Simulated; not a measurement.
# Relaxation around Se on the S site in ZnS

Se on the S site in ZnS, a crystal with space group F4̄3m: charge state −1, in a supercell of 54 atoms whose total spin moment was set to 1 μB. The atoms were relaxed with r²SCAN.

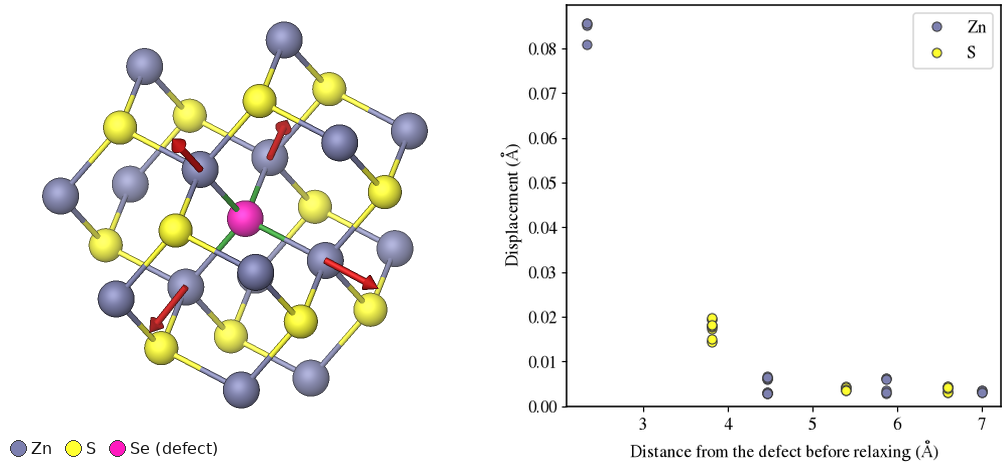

Left: the surroundings of the defect before relaxing, with arrows 18 times as long as the displacements. Right: how far each other atom moves.

The nearest neighbours of the Se atom are four Zn. Their distance from it grows from 2.33 to 2.42 Å on average. The largest displacement of another atom is 0.09 Å; beyond 5.7 Å, half the shortest distance between a defect and its periodic image, no atom moves by more than 0.01 Å.

Measured cost: 7.2 min on 4 threads of Arm Neoverse V1, shared host (relaxation of atoms, r2SCAN, spin-polarised, Zn27SeS26, 54 atoms, charge -1, k-mesh 1×1×1, cutoff 500 eV).
